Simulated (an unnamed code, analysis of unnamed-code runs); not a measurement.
# Charge state 0 of V_Al in AlAs (F-43m)

How does the lattice of AlAs (F-43m) respond to V_Al at charge 0, and which states lie at the filling edge? The model is a cell of 54 host atoms with 1 Al taken out.

Main program and level: unnamed code; plane-wave PAW DFT, PBE; relaxation and single points of a defect supercell.

### 1. The structure

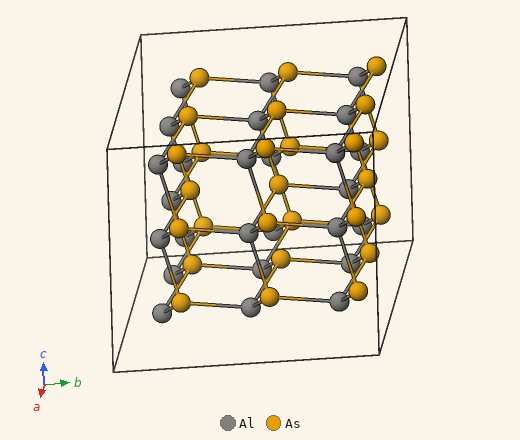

The starting structure, seen slightly off an axis (aluminium grey, arsenic orange).

The cell holds 53 atoms: 26 Al and 27 As. Its edges and angles: a = 12.150 Å, b = 12.150 Å, c = 12.150 Å, α = 60.0°, β = 60.0°, γ = 60.0°. It derives from AlAs (space group F-43m). Nearest the centre at fractional (0.333, 0.667, 0.667): As30 at 2.48 Å, As34 at 2.48 Å, As18 at 2.48 Å, As35 at 2.48 Å, Al50 at 4.05 Å, Al46 at 4.05 Å, Al23 at 4.05 Å, Al31 at 4.05 Å.

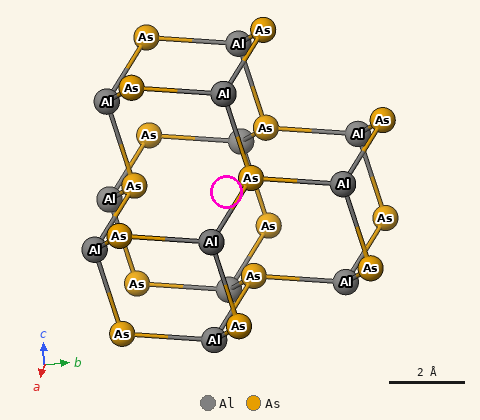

The atoms within 5 Å of the centre. A ring marks the centre wherever it is empty.

Coordinates:

```xyz
53
Lattice="0.0000 8.5915 8.5915 8.5915 0.0000 8.5915 8.5915 8.5915 0.0000" Properties=species:S:1:pos:R:3 pbc="T T T"
Al    0.0000    0.0000    0.0000
As    1.4319    1.4319    1.4319
Al    2.8638    2.8638    0.0000
As    4.2957    4.2957    1.4319
Al    5.7276    5.7276    0.0000
As    7.1596    7.1596    1.4319
Al    2.8638    0.0000    2.8638
As    4.2957    1.4319    4.2957
Al    5.7276    2.8638    2.8638
As    7.1596    4.2957    4.2957
Al    8.5915    5.7276    2.8638
As   10.0234    7.1596    4.2957
Al    5.7276    0.0000    5.7276
As    7.1596    1.4319    7.1596
Al    8.5915    2.8638    5.7276
As   10.0234    4.2957    7.1596
Al   11.4553    5.7276    5.7276
As   12.8872    7.1596    7.1596
Al    0.0000    2.8638    2.8638
As    1.4319    4.2957    4.2957
Al    2.8638    5.7276    2.8638
As    4.2957    7.1596    4.2957
Al    5.7276    8.5915    2.8638
As    7.1596   10.0234    4.2957
Al    2.8638    2.8638    5.7276
As    4.2957    4.2957    7.1596
Al    5.7276    5.7276    5.7276
As    7.1596    7.1596    7.1596
Al    8.5915    8.5915    5.7276
As   10.0234   10.0234    7.1596
Al    5.7276    2.8638    8.5915
As    7.1596    4.2957   10.0234
Al    8.5915    5.7276    8.5915
As   10.0234    7.1596   10.0234
As   12.8872   10.0234   10.0234
Al    0.0000    5.7276    5.7276
As    1.4319    7.1596    7.1596
Al    2.8638    8.5915    5.7276
As    4.2957   10.0234    7.1596
Al    5.7276   11.4553    5.7276
As    7.1596   12.8872    7.1596
Al    2.8638    5.7276    8.5915
As    4.2957    7.1596   10.0234
Al    5.7276    8.5915    8.5915
As    7.1596   10.0234   10.0234
Al    8.5915   11.4553    8.5915
As   10.0234   12.8872   10.0234
Al    5.7276    5.7276   11.4553
As    7.1596    7.1596   12.8872
Al    8.5915    8.5915   11.4553
As   10.0234   10.0234   12.8872
Al   11.4553   11.4553   11.4553
As   12.8872   12.8872   12.8872
```

The host's dielectric constants go in as inputs: 9.51 for the electrons alone, 11.54 with the ions, computed on the host (DFPT, PBEsol, on the r2SCAN cell), and a cell off the functional's own equilibrium shifts the ionic part.

The cell's shortest repeat is 12.2 Å.

The total moment is held at 3 μB.

### 2. Relaxation, PBE

Each atom starts 0.05 Å or so off its site in a random direction: a symmetric start keeps its symmetry, and would miss off-centre moves and Jahn–Teller distortions. Forces are taken at the zone centre alone. The moment is locked at 3 μB to get this spin state; other moments, where tried, are runs of their own.

The input, q0_M3.relax_smeared/input.yaml:

```yaml
crystal:
  lattice:
    - [0.0, 2.86382453, 2.86382453]
    - [2.86382453, 0.0, 2.86382453]
    - [2.86382453, 2.86382453, 0.0]
  atoms:
    - { symbol: Al, position: [0.0, 0.0, 0.0] }
    - { symbol: As, position: [0.25, 0.25, 0.25] }
  supercell: [3, 3, 3]
  defects: [{ vacancy: 34 }]
basis:
  ecutwfc: 420
  xc_grid: 2
hamiltonian:
  xc: pbe
  pseudopotentials: { kind: paw, paw: { folder: soft_1 } }
kpoints:
  mp_grid: { grid: [1, 1, 1] }
magnetization:
  spin_polarized: true
  initial_magnetization: 3
  spin_locking: { lock_magnetization: hard }
scf:
  occupations: { method: fermi_dirac, width: 0.01 }
  max_iter: 100
output:
  forces: true
  charged_corrections: { epsilon: 9.51, static_epsilon: 11.54 }
relax:
  f_tol: 0.01
  max_steps: 80
  random_displacement: { amplitude: 0.05, seed: 8931 }
checkpoint:
  write: "../q0_M3.relax_smeared.run"
  compress: false
  write_wavefunctions: true
  write_every: 100000
```

The run is started by

```bash
> dft run input.yaml --threads 4 --pin off --max-ram 7536MiB --backend cpu --events-out ev --progress --plain --runs-dir out
```

Numbers of over 12 decimals in the logs are rounded to 6 here.

The program printed:

```text
[... repeated set-up lines and file paths are left out, and long positions are rounded to six places ...]
Engine: dft, aarch64-unknown-linux-gnu
Pseudopotentials: kind: paw
Pseudopotential: Al, paw, valence charge 3, recommended cutoff 420 eV (normal), soft_1/Al.paw
Pseudopotential: As, paw, valence charge 15, recommended cutoff 420 eV (normal), soft_1/As.paw
Functional definition: PBE
  parameter kappa = 0.804
  parameter beta = 0.066725
  exchange = pbe_x(kappa = kappa, mu = beta*pi^2/3)
  correlation = pbe_c(beta = beta)
Crystal: 53 atoms, lattice volume = 1268.332 Å³
Basis set: ecut = 420 eV, 24933 PW (Γ), exchange–correlation on 180×180×180 points (8 copies of the dense FFT grid, shifted against one another)
Bands: 296, of which v1, the nominal top of the filled ones, is band 242 counted from 1 (241 counted from 0)
Symmetry: 1 space group operations
k-points: 1
Non-local potential: Al, projectors of the file, l = 0: 2, l = 1: 2, l = 2: 1
Non-local potential: As, projectors of the file, l = 0: 2, l = 1: 2, l = 2: 3, l = 3: 1
PAW form: soft (Blöchl's): semilocal exchange-correlation on the pseudo side does not see the compensation charge
PAW one-centre angular grid: Al, 110 points (default); XC on 64 Gauss nodes
PAW one-centre angular grid: As, 590 points (default); XC on 64 Gauss nodes
Initial density: superposition of atomic densities (chi_scale 0.1, normalization cell)
Starting moments: Σ|m| = 3 μB on 53 of 53 sites
Initial wavefunctions: pseudopotential atomic-orbital guess
Functional: x = pbe(κ = 0.804, μ = 0.219515), c = pbe(β = 0.066725)
SCF iter   1: F=—  HF=-145108.629073 eV  |F-HF|=—  |Δ(HF+E_count)|=         —  Δρ=2.10e-2 (↑2.10e-2 ↓2.01e-2)  dr2=2.77e1  dr2_m=3.46e-1  M=3.000 μB ∫|m|=3.042 μB  β_m=0.30  ethr=3.10e-3  ⟨swp⟩=6.0  Hψ=2170  notcnv=0  defer=14
preconditioner: auto → Resta (q_TF=auto, 2.323 Å⁻¹)  ε∞=4.5  [insulator: Δε(μ)=0.676 eV  Ē_g=8.160 eV  σ=0.010 eV  W_gap=1.00  n_scr=282 (ndim 8)  ℏωp=15.2 eV  f_vac=0.000  D(μ)=0.00/eV (n_scr^D=0)  ε∞_Penn≈4.5]
spin=Collinear: Resta preconditioning applied to the charge; magnetization (m = ρ↑ − ρ↓) channel mixes plain (no charge-response kernel on spin).
SCF iter   2: F=—  HF=-145105.531258 eV  |F-HF|=—  |Δ(HF+E_count)|=    3.10e0  Δρ=1.56e-2 (↑1.56e-2 ↓1.50e-2)  dr2=1.47e1  dr2_m=1.79e-1  M=3.000 μB ∫|m|=3.043 μB  β_m=0.65  ethr=3.10e-3  ⟨swp⟩=1.5  Hψ=688  notcnv=0  defer=82
SCF iter   3: F=—  HF=-145102.444230 eV  |F-HF|=—  |Δ(HF+E_count)|=    3.09e0  Δρ=2.39e-3 (↑2.39e-3 ↓2.37e-3)  dr2=3.39e-1  dr2_m=9.93e-4  M=3.000 μB ∫|m|=3.114 μB  β_m=0.62  ethr=3.05e-3  ⟨swp⟩=2.5  Hψ=719  notcnv=0  defer=82
SCF iter   4: F=—  HF=-145102.423260 eV  |F-HF|=—  |Δ(HF+E_count)|=   2.10e-2  Δρ=1.18e-3 (↑1.18e-3 ↓1.17e-3)  dr2=7.97e-2  dr2_m=2.53e-4  M=3.000 μB ∫|m|=3.134 μB  β_m=0.77  ethr=7.01e-5  ⟨swp⟩=2.5  Hψ=1179  notcnv=0  defer=98
SCF iter   5: F=—  HF=-145102.494776 eV  |F-HF|=—  |Δ(HF+E_count)|=   7.15e-2  Δρ=2.83e-4 (↑2.78e-4 ↓2.83e-4)  dr2=6.15e-3  dr2_m=7.20e-6  M=3.000 μB ∫|m|=3.143 μB  β_m=0.89  ethr=1.65e-5  ⟨swp⟩=3.0  Hψ=726  notcnv=0  defer=98
SCF iter   6: F=—  HF=-145102.505950 eV  |F-HF|=—  |Δ(HF+E_count)|=   1.12e-2  Δρ=7.50e-5 (↑7.00e-5 ↓7.50e-5)  dr2=3.86e-4  dr2_m=1.90e-6  M=3.000 μB ∫|m|=3.143 μB  β_m=0.94  ethr=1.27e-6  ⟨swp⟩=2.0  Hψ=919  notcnv=0  defer=98
SCF iter   7: F=—  HF=-145102.506865 eV  |F-HF|=—  |Δ(HF+E_count)|=   9.15e-4  Δρ=2.61e-5 (↑2.52e-5 ↓2.61e-5)  dr2=8.51e-5  dr2_m=2.35e-7  M=3.000 μB ∫|m|=3.142 μB  β_m=0.78  ethr=7.98e-8  ⟨swp⟩=2.5  Hψ=986  notcnv=0  defer=98
SCF iter   8: F=—  HF=-145102.506836 eV  |F-HF|=—  |Δ(HF+E_count)|=   2.89e-5  Δρ=7.89e-6 (↑7.68e-6 ↓7.89e-6)  dr2=3.23e-6  dr2_m=2.09e-8  M=3.000 μB ∫|m|=3.142 μB  β_m=0.83  ethr=1.76e-8  ⟨swp⟩=2.5  Hψ=978  notcnv=0  defer=98
SCF iter   9: F=-145102.506842 eV  HF=-145102.506841 eV  |F-HF|=7.74e-7  |Δ(HF+E_count)|=   5.19e-6  Δρ=2.43e-6 (↑2.39e-6 ↓2.43e-6)  dr2=5.32e-7  dr2_m=2.06e-9  M=3.000 μB ∫|m|=3.142 μB  ethr=5.18e-10  ⟨swp⟩=3.5  Hψ=1567  notcnv=0
SCF 1 converged in 9 iterations: F = -145102.506842 eV  dr2 = 5.32e-7
  greatest PAW one-centre occupation: 0.999 electrons in one spin orbital (limit 2), on the As atom at site 17 (counted from 0), in its partial waves of l = 2
relax step   1: F+E_penalty+E_count = -145102.50684224 eV  Δ(F+E_penalty+E_count) = +0.000e0 eV  max|allowed force component| = 7.780e-1 eV/Å  Δτ_max = 0.0000 Å  (9 SCF iters, dr2 threshold 2.50e-6 eV, accepted)
[... the SCF cycles and remarks between the steps are left out from here to the last step ...]
relax step   2: F+E_penalty+E_count = -145103.15696452 eV  Δ(F+E_penalty+E_count) = -6.501e-1 eV  max|allowed force component| = 2.215e-1 eV/Å  Δτ_max = 0.1320 Å  (6 SCF iters, dr2 threshold 3.78e-5 eV, accepted)
relax step   3: F+E_penalty+E_count = -145103.19095914 eV  Δ(F+E_penalty+E_count) = -3.399e-2 eV  max|allowed force component| = 9.171e-2 eV/Å  Δτ_max = 0.0937 Å  (7 SCF iters, dr2 threshold 3.07e-6 eV, accepted)
relax step   4: F+E_penalty+E_count = -145103.20390973 eV  Δ(F+E_penalty+E_count) = -1.295e-2 eV  max|allowed force component| = 7.715e-3 eV/Å  Δτ_max = 0.0427 Å  (7 SCF iters, dr2 threshold 6.82e-7 eV, accepted)
iter 1 solved again at ethr=6.77e-12 eV; its pass at ethr=3.10e-3 eV (dr2=3.27e-8 eV) is discarded
SCF iter   1: F=—  HF=-145103.203910 eV  |F-HF|=—  |Δ(HF+E_count)|=         —  Δρ=6.33e-7 (↑5.63e-7 ↓6.33e-7)  dr2=3.26e-8  dr2_m=2.88e-10  M=3.000 μB ∫|m|=3.157 μB  β_m=0.30  ethr=6.77e-12  ⟨swp⟩=1.0  Hψ=1648  notcnv=0  defer=98
SCF iter   2: F=-145103.203910 eV  HF=-145103.203910 eV  |F-HF|=2.50e-8  |Δ(HF+E_count)|=   1.14e-8  Δρ=5.08e-7 (↑4.59e-7 ↓5.08e-7)  dr2=2.21e-8  dr2_m=1.72e-10  M=3.000 μB ∫|m|=3.157 μB  ethr=6.76e-12  ⟨swp⟩=3.0  Hψ=1340  notcnv=0
SCF 5 converged in 2 iterations: F = -145103.203910 eV  dr2 = 2.21e-8
relax step   5: F+E_penalty+E_count = -145103.20390973 eV  Δ(F+E_penalty+E_count) = -6.054e-9 eV  max|allowed force component| = 7.714e-3 eV/Å  Δτ_max = 0.0000 Å  (2 SCF iters, accepted)
NSCF: frozen V_eff on 1 k-points
the band table was solved once a step of the walk had ended and its energy, with any forces and stress, was formed, with the checks that follow a solve (2365 applications of the Hamiltonian). They found nothing against the state; [...]
SCF converged after 2 iterations
Magnetization: 3.0000 μB (243.0000 up, 240.0000 down)
Absolute magnetization: 3.1474 μB (∫|ρ↑−ρ↓|, with the PAW one-centre terms)
Spin contamination: 0.0097 ħ² per cell (⟨S²⟩ above its minimum at these occupations)
Per-site moments (μB) at R_I (Å): [(0.000157147, 1.022842), (0.000831268, 1.021611), (0.000156515, 1.022859), [... 50 left out ...]
Free energy (F): -145103.203910 eV
Harris-Foulkes:  -145103.203910 eV  (|F-HF|=2.50e-8)
Internal energy: -145103.203910 eV  (E = F + TS)
E sigma→0 (E₀):  -145103.203910 eV
Fermi energy:    6.130436 (↑ 6.657869, ↓ 5.969206) eV
--- Per-component energies (eV) ---
  E_band       = -7490.504432
  E_kinetic    = 3246.595775
  E_local      = -65349.422212  (includes V_loc(G=0)·N_el)
  E_nonlocal   = -10362.365987
  E_hartree    = 35427.123901
  E_xc         = -2879.216930
  E_vxc        = -2747.597482  (∫ρ·V_xc dr)
  E_paw        = -66573.089390  (= ΣΔE_a)
  E_vpaw       = -3131.961604  (= ΣTr[D̂ρ^β])
  E_aug_tail   = -0.000168  (compensation charges beyond the density's cutoff)
  E_ewald      = -38612.828899
  E_smearing   = -0.000000  (= −TS)
  E_closure    = -0.000000  (closes the sum)
  Σ components = -145103.203910   (vs F -145103.203910, Δ=0.00e0)
--- Forces (eV/Å), atoms counted from 1 ---
  atom   1  Al     0.00004265     0.00021166     0.00066190
  atom   2  As    -0.00016057    -0.00133691    -0.00123036
  [... 2 atoms left out ...]
  atom   5  Al    -0.00071278    -0.00138180     0.00650171
  [... 12 atoms left out ...]
  atom  18  As     0.00241326     0.00110423    -0.00370914
  [... 4 atoms left out ...]
  atom  23  Al    -0.00474327     0.00243675    -0.00395543
  [... 1 atom left out ...]
  atom  25  Al    -0.00107432     0.00110675     0.00118572
  [... 4 atoms left out ...]
  atom  30  As     0.00741730    -0.00236364     0.00471743
  atom  31  Al    -0.00153845    -0.00315249     0.00126697
  [... 2 atoms left out ...]
  atom  34  As     0.00034603     0.00448393     0.00303724
  atom  35  As     0.00243177    -0.00353085    -0.00229412
  [... 10 atoms left out ...]
  atom  46  Al    -0.00495225    -0.00067947     0.00261704
  [... 5 atoms left out ...]
  atom  52  Al     0.00340156     0.00002605    -0.00260404
  [... 1 atom left out ...]
  max |Σ_I F_I| component: 7.22e-6 eV/Å
--- Band table (eV) ---
  k-point 0 ↑: bands = ["-28.7510", "-28.7491", "-28.7487", "-28.7474", [... 288 left out ...] "11.1202", "11.1211", "11.1215", "11.8184"]
  k-point 0 ↓: bands = ["-28.6997", "-28.6991", "-28.6988", "-28.6985", [... 288 left out ...] "11.2212", "11.2221", "11.2225", "11.8363"]
--- Relaxed structure (5 steps of the walk, 5 accepted, 0 SCFs on fresh bases) ---
  F+E_penalty+E_count = -145103.20390973 eV   max|allowed force component| = 7.714e-3 eV/Å
  atoms:
    - { symbol: Al, position: [0.000433, -0.001495, 0.000414] }
    - { symbol: As, position: [0.083263, 0.082122, 0.084125] }
    [... 2 atoms left out ...]
    - { symbol: Al, position: [0.000647, -0.000808, 0.666842] }
    [... 12 atoms left out ...]
    - { symbol: As, position: [0.070469, 0.753009, 0.754954] }
    [... 4 atoms left out ...]
    - { symbol: Al, position: [0.332948, -0.000482, 0.666774] }
    [... 1 atom left out ...]
    - { symbol: Al, position: [0.332837, 0.332486, 0.001482] }
    [... 4 atoms left out ...]
    - { symbol: As, position: [0.421489, 0.401203, 0.755380] }
    - { symbol: Al, position: [0.332975, 0.664843, 0.001410] }
    [... 2 atoms left out ...]
    - { symbol: As, position: [0.421232, 0.753143, 0.403977] }
    - { symbol: As, position: [0.421636, 0.753336, 0.755247] }
    [... 10 atoms left out ...]
    - { symbol: Al, position: [0.667557, 0.332464, 0.666784] }
    [... 5 atoms left out ...]
    - { symbol: Al, position: [0.667766, 0.664790, 0.666690] }
    [... 1 atom left out ...]
```

Run time: 76 s. Hardware: 4 threads of Arm Neoverse V2, shared host; peak memory 2.5 GiB.

Step by step:

| step | energy less that of the first step (eV) | largest force component (eV/Å) |
| --- | --- | --- |
| 1 | 0.0000 | 0.7780 |
| 2 | -0.6501 | 0.2215 |
| 3 | -0.6841 | 0.0917 |
| 4 | -0.6971 | 0.0077 |
| 5 | -0.6971 | 0.0077 |

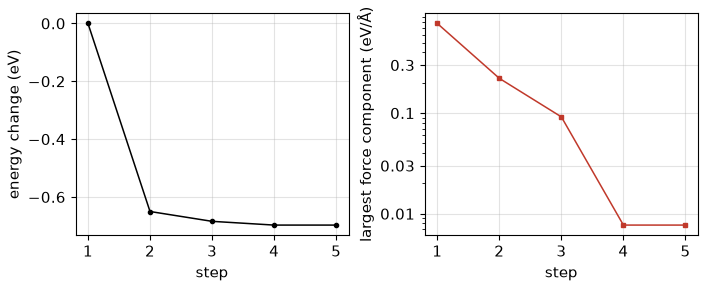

Energy and largest force along the relaxation.

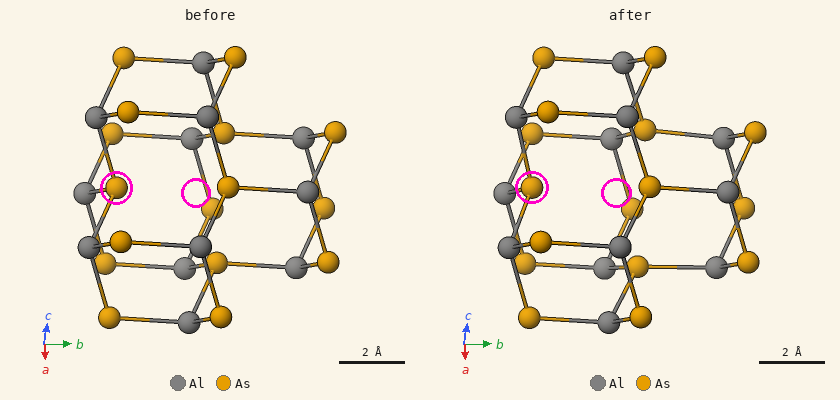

Before and after: the atoms that start within 5 Å of the centre. As30, which moves most, is ringed if it is among them. A ring with no atom in it marks the empty centre.

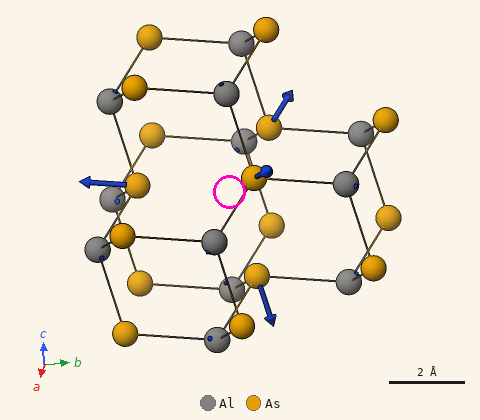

Displacements in the relaxation from the typed sites near the centre, exaggerated, the mean shift taken out; the longest in the cell stands for 0.14 Å. A ring marks the centre wherever it is empty.

The atoms that moved most (Å, from the sites as typed, ahead of the random displacement, the mean shift of all atoms taken out):

| atom | dx | dy | dz | length |
| --- | --- | --- | --- | --- |
| As30 | -0.081 | 0.080 | -0.082 | 0.140 |
| As35 | 0.079 | 0.080 | 0.081 | 0.139 |
| As34 | -0.077 | -0.077 | 0.076 | 0.133 |
| As18 | 0.074 | -0.076 | -0.075 | 0.130 |
| Al29 | -0.002 | -0.011 | -0.002 | 0.011 |
| Al52 | -0.010 | 0.002 | 0.003 | 0.011 |
| Al25 | 0.011 | 0.001 | -0.002 | 0.011 |
| Al23 | 0.002 | -0.010 | 0.002 | 0.010 |

The largest force component ends at 0.0077 eV/Å, within the tolerance of 0.01 eV/Å. The energy fell by 0.70 eV, counted from the randomly displaced start.

The atoms nearest to the centre after the run:

| atom | distance (Å) |
| --- | --- |
| As34 | 2.606 |
| As18 | 2.608 |
| As35 | 2.615 |
| As30 | 2.634 |
| Al21 | 4.039 |
| Al5 | 4.041 |
| Al23 | 4.043 |
| Al50 | 4.048 |
| Al33 | 4.049 |
| Al52 | 4.052 |
| Al17 | 4.053 |
| Al13 | 4.053 |
| Al31 | 4.054 |
| Al46 | 4.061 |
| Al29 | 4.064 |
| Al25 | 4.064 |

[end of part 1 of 2]

[Logs are printed without paths, hosts, clocks, repeated set-up lines and the standing remarks that a program may print on its own settings, such as how far it seeks lower states.]

[Hosts, paths, dates, database ids (printed as entryN), source tags and the programs' standing remarks are cut or masked in the printed files.]

[A defect's name tells the site on which it was built; relaxed atoms can leave that site.]

[For some hosts the program warned that the k-mesh of the response run may be too coarse for force constants and the static dielectric constant; such warnings are not shown here.]
